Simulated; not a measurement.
# MgB2C2 (Pnnm): the host for defect calculations

Aim: the runs on the perfect crystal MgB2C2 (Pnnm) that a defect calculation needs first.

Method: plane-wave PAW DFT, PBEsol; relaxation of the host's cell and atoms, in the first sound run; inputs show where later runs differ.

**1. The starting structure**

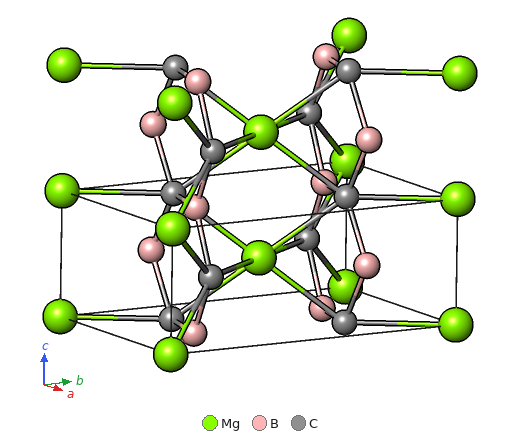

The starting structure, seen slightly off an axis (magnesium green, boron pink, carbon grey). 1×1×2 cells are drawn. Some periodic images of atoms are drawn too.

**2. Host cell relaxation**

Lattice and positions are set free, within the symmetry that the program keeps.

The input, cell/input.yaml:

```yaml
crystal:
  lattice:
    - [4.6147737, 0.0, 0.0]
    - [0.0, 7.1788714, 0.0]
    - [0.0, 0.0, 2.7652963]
  atoms:
    - { symbol: Mg, position: [0.5, 0.5, 0.5] }
    - { symbol: Mg, position: [0.0, 0.0, 0.0] }
    - { symbol: B, position: [0.88345094, 0.72962569, 0.5] }
    - { symbol: B, position: [0.11654906, 0.27037431, 0.5] }
    - { symbol: B, position: [0.61654906, 0.22962569, 0.0] }
    - { symbol: B, position: [0.38345094, 0.77037431, 0.0] }
    - { symbol: C, position: [0.785476, 0.22034042, 0.5] }
    - { symbol: C, position: [0.214524, 0.77965958, 0.5] }
    - { symbol: C, position: [0.714524, 0.72034042, 0.0] }
    - { symbol: C, position: [0.285476, 0.27965958, 0.0] }
basis:
  ecutwfc: 420
  xc_grid: 2
hamiltonian:
  xc: pbesol
kpoints:
  mp_grid: { grid: [6, 4, 10] }
scf:
  occupations: { method: fixed }
  max_iter: 100
relax:
  f_tol: 0.005
  max_steps: 60
  cell: {}
output:
  forces: true
  stress: true
checkpoint:
  write: "../cell.run"
  compress: false
  write_wavefunctions: false
  write_every: 100000
```

Launch:

```console
dft run input.yaml --threads 2 --pin off --max-ram 3768MiB --backend cpu --events-out ev --progress --plain --runs-dir out
```

Numbers of over 12 decimals in the logs are rounded to 6 here.

Log:

```text
[... repeated set-up lines and file paths are left out, and long positions are rounded to six places ...]
Engine: dft, aarch64-unknown-linux-gnu
Pseudopotentials: kind: paw
Pseudopotential: Mg, paw, valence charge 10, recommended cutoff 420 eV (normal), Mg.paw
Pseudopotential: B, paw, valence charge 3, recommended cutoff 420 eV (normal), B.paw
Pseudopotential: C, paw, valence charge 4, recommended cutoff 420 eV (normal), C.paw
Functional definition: PBEsol
  exchange = pbesol_x
  correlation = pbesol_c
Crystal: 10 atoms, lattice volume = 91.611 Å³
Basis set: ecut = 420 eV, 1769 PW (Γ), exchange–correlation on 64×96×40 points (8 copies of the dense FFT grid, shifted against one another)
Bands: 34, of which v1, the nominal top of the filled ones, is band 24 counted from 1 (23 counted from 0)
Symmetry: 8 space group operations
Space group: Pnnm (ITA 58), of the structure as read, at distance tolerance 4.5e-5 Å
k-points: 72 of 240
Non-local potential: Mg, projectors of the file, l = 0: 3, l = 1: 2, l = 2: 1
Non-local potential: B, projectors of the file, l = 0: 2, l = 1: 2, l = 2: 1
Non-local potential: C, projectors of the file, l = 0: 2, l = 1: 2, l = 2: 1
PAW form: soft (Blöchl's): semilocal exchange-correlation on the pseudo side does not see the compensation charge
PAW frozen core: Mg, regenerated for the run's functional, and the local potential with it (the file was generated under x = pbe(κ = 0.804, μ = 0.219515), c = pbe(β = 0.066725))
PAW frozen core: B, regenerated for the run's functional, and the local potential with it (the file was generated under x = pbe(κ = 0.804, μ = 0.219515), c = pbe(β = 0.066725))
PAW frozen core: C, regenerated for the run's functional, and the local potential with it (the file was generated under x = pbe(κ = 0.804, μ = 0.219515), c = pbe(β = 0.066725))
PAW one-centre angular grid: Mg, 110 points (default); XC on 64 Gauss nodes
PAW one-centre angular grid: B, 110 points (default); XC on 64 Gauss nodes
PAW one-centre angular grid: C, 110 points (default); XC on 64 Gauss nodes
Initial density: superposition of atomic densities (neutral atoms: chi_scale 0, normalization atom), corrected by the library's trained network
Initial wavefunctions: pseudopotential atomic-orbital guess
Functional: x = pbesol(κ = 0.804, μ = 0.123457), c = pbesol(β = 0.046)
SCF iter   1: F=—  HF=-5422.929860 eV  |F-HF|=—  |Δ(HF+E_count)|=         —  Δρ=5.99e-3  dr2=1.88e-2  ethr=1.77e-3  ⟨swp⟩=5.2  Hψ=9403  notcnv=0  defer=571
preconditioner: auto → Resta (q_TF=auto, 2.450 Å⁻¹)  ε∞=4.2  [insulator: Δε(μ)=1.308 eV  Ē_g=12.264 eV  n_scr=20 (ndim 8)  ℏωp=21.9 eV  f_vac=0.004  ε∞_Penn≈4.2]
SCF iter   2: F=—  HF=-5422.927137 eV  |F-HF|=—  |Δ(HF+E_count)|=   2.72e-3  Δρ=3.35e-3  dr2=6.11e-3  ethr=3.91e-5  ⟨swp⟩=2.0  Hψ=3289  notcnv=0  defer=576
SCF iter   3: F=—  HF=-5422.926421 eV  |F-HF|=—  |Δ(HF+E_count)|=   7.16e-4  Δρ=5.06e-4  dr2=2.00e-4  ethr=1.27e-5  ⟨swp⟩=3.0  Hψ=3831  notcnv=0  defer=432
automatic band count: iteration 3 solves 32 bands in place of 34: the levels show a gap, and the empty bands left out lie too high to hold charge; the band table lists the bands solved (type scf.n_extra_bands for more)
SCF iter   4: F=—  HF=-5422.926386 eV  |F-HF|=—  |Δ(HF+E_count)|=   3.50e-5  Δρ=1.30e-4  dr2=1.10e-5  ethr=4.16e-7  ⟨swp⟩=2.0  Hψ=3236  notcnv=0  defer=406
SCF iter   5: F=—  HF=-5422.926380 eV  |F-HF|=—  |Δ(HF+E_count)|=   6.33e-6  Δρ=3.21e-5  dr2=9.04e-7  ethr=2.28e-8  ⟨swp⟩=2.1  Hψ=3566  notcnv=0  defer=302
SCF iter   6: F=-5422.926380 eV  HF=-5422.926380 eV  |F-HF|=1.74e-8  |Δ(HF+E_count)|=   5.57e-7  Δρ=9.58e-6  dr2=5.52e-8  ethr=2.08e-10  ⟨swp⟩=5.0  Hψ=8280  notcnv=0
SCF 1 converged in 6 iterations: F = -5422.926380 eV  dr2 = 5.52e-8
  greatest PAW one-centre occupation: 1.000 electrons in one spin orbital (limit 2), on the Mg atom at site 1 (counted from 0), in its partial waves of l = 0
relax step   1: F+E_penalty+E_count = -5422.92638016 eV  Δ(F+E_penalty+E_count) = +0.000e0 eV  max|allowed force component| = 6.577e-2 eV/Å  Δτ_max = 0.0000 Å  P = +0.070 GPa  Ω = 91.611 Å³  (6 SCF iters, dr2 threshold 1.00e-7 eV, accepted)
[... the SCF cycles and remarks between the steps are left out from here to the last step ...]
relax step   2: F+E_penalty+E_count = -5422.92676591 eV  Δ(F+E_penalty+E_count) = -3.858e-4 eV  max|allowed force component| = 3.411e-2 eV/Å  Δτ_max = 0.0022 Å  P = +0.027 GPa  Ω = 91.602 Å³  energy of the carried Pulay correction = +1.951e-5 eV  (4 SCF iters, dr2 threshold 2.70e-7 eV, accepted)
relax step   3: F+E_penalty+E_count = -5422.92698712 eV  Δ(F+E_penalty+E_count) = -2.212e-4 eV  max|allowed force component| = 6.542e-3 eV/Å  Δτ_max = 0.0036 Å  P = -0.015 GPa  Ω = 91.595 Å³  energy of the carried Pulay correction = +3.620e-5 eV  (5 SCF iters, dr2 threshold 1.19e-7 eV, accepted)
relax step   4: F+E_penalty+E_count = -5422.92703925 eV  Δ(F+E_penalty+E_count) = -5.213e-5 eV  max|allowed force component| = 2.694e-3 eV/Å  Δτ_max = 0.0009 Å  P = +0.008 GPa  Ω = 91.576 Å³  energy of the carried Pulay correction = +7.733e-5 eV  (4 SCF iters, dr2 threshold 1.09e-8 eV, accepted)
Initial wavefunctions: pseudopotential atomic-orbital guess (no wavefunctions were taken with the density)
iter 1 solved again at ethr=7.63e-8 eV; its pass at ethr=3.10e-3 eV (dr2=3.66e-5 eV) is discarded
SCF iter   1: F=—  HF=-5422.926971 eV  |F-HF|=—  |Δ(HF+E_count)|=         —  Δρ=6.78e-6  dr2=9.20e-9  ethr=7.63e-8  ⟨swp⟩=3.9  Hψ=15743  notcnv=0  defer=576
eigensolver tolerance schedule: the retry pair's looser diagonalisation over-reported the residual by 3976.97 of it (diagonalisation noise at 0.11 of the residual, at the tolerance the schedule requests for it); [...]
SCF iter   2: F=—  HF=-5422.926959 eV  |F-HF|=—  |Δ(HF+E_count)|=   1.12e-5  Δρ=3.40e-6  dr2=2.95e-9  ethr=1.92e-11  ⟨swp⟩=3.0  Hψ=4964  notcnv=0  defer=568
SCF iter   3: F=—  HF=-5422.926959 eV  |F-HF|=—  |Δ(HF+E_count)|=   5.54e-9  Δρ=5.77e-7  dr2=2.46e-10  ethr=6.14e-12  ⟨swp⟩=2.1  Hψ=3073  notcnv=0  defer=568
SCF iter   4: F=-5422.926959 eV  HF=-5422.926959 eV  |F-HF|=1.18e-11  |Δ(HF+E_count)|=  9.00e-11  Δρ=2.01e-7  dr2=3.15e-11  ethr=1.00e-12  ⟨swp⟩=4.0  Hψ=7335  notcnv=0
SCF 5 converged in 4 iterations: F = -5422.926959 eV  dr2 = 3.15e-11
relax step   5: F+E_penalty+E_count = -5422.92695944 eV  Δ(F+E_penalty+E_count) = +7.981e-5 eV  max|allowed force component| = 2.685e-3 eV/Å  Δτ_max = 0.0000 Å  P = +0.007 GPa  Ω = 91.576 Å³  stress off target by 3.08e-2 GPa  SCF on the basis re-selected at this cell (its energy is not comparable with the rows above)  (4 SCF iters)
basis re-selected at this cell: Δ(F+E_penalty+E_count) = +7.981e-5 eV, ΔP = -0.000 GPa vs the last step (what re-selecting the basis moved, of the pressure what is left beyond the Pulay correction that the steps carried, after the strain that the cell walked [...]
SCF converged after 4 iterations
Free energy (F): -5422.926959 eV
Harris-Foulkes:  -5422.926959 eV  (|F-HF|=1.18e-11)
Internal energy: -5422.926959 eV  (E = F + TS)
E sigma→0 (E₀):  -5422.926959 eV
Fermi energy:    8.152479 eV
--- Per-component energies (eV) ---
  E_band       = -608.800657
  E_kinetic    = 713.858047
  E_local      = -3774.252388  (includes V_loc(G=0)·N_el)
  E_nonlocal   = 346.340081
  E_hartree    = 1331.620873
  E_xc         = -379.977149
  E_vxc        = -469.215168  (∫ρ·V_xc dr)
  E_paw        = -1244.394946  (= ΣΔE_a)
  E_vpaw       = -88.772884  (= ΣTr[D̂ρ^β])
  E_aug_tail   = 0.000015  (compensation charges beyond the density's cutoff)
  E_ewald      = -2416.382462
  E_core_change = 0.260970  (= ΣΔE_core)
  E_smearing   = -0.000000  (= −TS)
  E_closure    = 0.000000  (closes the sum)
  Σ components = -5422.926959   (vs F -5422.926959, Δ=0.00e0)
--- Forces (eV/Å), atoms counted from 1 ---
  atom   1  Mg     0.00000000     0.00000000     0.00000000
  atom   2  Mg    -0.00000000    -0.00000000     0.00000000
  atom   3  B      0.00268516     0.00035431     0.00000000
  atom   4  B     -0.00268516    -0.00035431     0.00000000
  atom   5  B     -0.00268516     0.00035431     0.00000000
  atom   6  B      0.00268516    -0.00035431     0.00000000
  atom   7  C      0.00136345    -0.00118797     0.00000000
  atom   8  C     -0.00136345     0.00118797     0.00000000
  atom   9  C     -0.00136345    -0.00118797     0.00000000
  atom  10  C      0.00136345     0.00118797     0.00000000
  max |Σ_I F_I| component: 2.60e-18 eV/Å
--- Stress (GPa, compression-positive) ---
        0.030845       0.000000       0.000000
        0.000000      -0.028507       0.000000
        0.000000       0.000000       0.019709
  P = ⅓ Tr σ = 0.0073 GPa (0.073 kbar)
--- Relaxed structure (4 steps of the walk, 4 accepted, 1 SCFs on fresh bases) ---
  F+E_penalty+E_count = -5422.92695944 eV   max|allowed force component| = 2.685e-3 eV/Å   (the final SCF, on the basis selected at the relaxed cell)
  cell:  # Å, volume = 91.5758 Å³
    - [4.617049, 0.0, 0.0]
    - [0.0, 7.171011, 0.0]
    - [0.0, 0.0, 2.765896]
  atoms:
    - { symbol: Mg, position: [0.5, 0.5, 0.5] }
    - { symbol: Mg, position: [0, 0, 0.0] }
    - { symbol: B, position: [0.884123, 0.729606, 0.5] }
    - { symbol: B, position: [0.115877, 0.270394, 0.5] }
    - { symbol: B, position: [0.615877, 0.229606, 0.0] }
    - { symbol: B, position: [0.384123, 0.770394, 0.0] }
    - { symbol: C, position: [0.784327, 0.220820, 0.5] }
    - { symbol: C, position: [0.215673, 0.779180, 0.5] }
    - { symbol: C, position: [0.715673, 0.720820, 0.0] }
    - { symbol: C, position: [0.284327, 0.279180, 0.0] }
```

Run time: 22 s. Hardware: 2 threads of Arm Neoverse V1, shared host; peak memory 0.46 GiB.

Step by step:

```csv
step,energy less that of the first step (eV),largest force component (eV/Å),pressure (GPa),volume (Å³)
1,0.0000,0.0658,0.07,91.61
2,-0.0004,0.0341,0.03,91.60
3,-0.0006,0.0065,-0.01,91.59
4,-0.0007,0.0027,0.01,91.58
5*,-0.0006,0.0027,0.01,91.58
```

Relaxation steps marked * repeat the geometry before them on a plane-wave basis chosen anew for their cell, so energy and pressure can jump there.

Forces are held to the 8 operations that the run works with; a distortion that breaks them can't arise in this run.

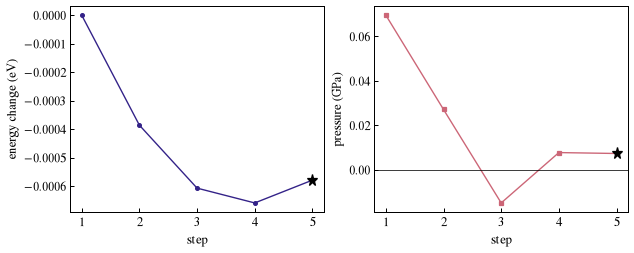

Energy and pressure along the relaxation. Stars mark steps on a basis chosen anew.

| conventional cell, symmetrised | before | after | change |
| --- | --- | --- | --- |
| a (Å) | 4.615 | 4.617 | +0.0 % |
| b (Å) | 7.179 | 7.171 | -0.1 % |
| c (Å) | 2.765 | 2.766 | +0.0 % |
| volume (Å³/atom) | 9.16 | 9.16 | -0.0 % |

Numbers from this step:

```yaml
pressure: 0.007349 GPa
```

(Part 1 of 2 ends here.)

[Logs are printed without paths, hosts, clocks, repeated set-up lines and the standing remarks that a program may print on its own settings, such as how far it seeks lower states.]

[Hosts, paths, dates, database ids (printed as entryN), source tags and the programs' standing remarks are cut or masked in the printed files.]

[Runs of the host that timed out are not shown.]

[For some hosts the program warned that the k-mesh of the response run may be too coarse for force constants and the static dielectric constant; such warnings are not always shown.]

[The program warned that the k-mesh of a response run behind this text may be too coarse: force constants, and the static dielectric constant and all else formed from them, are not shown converged.]
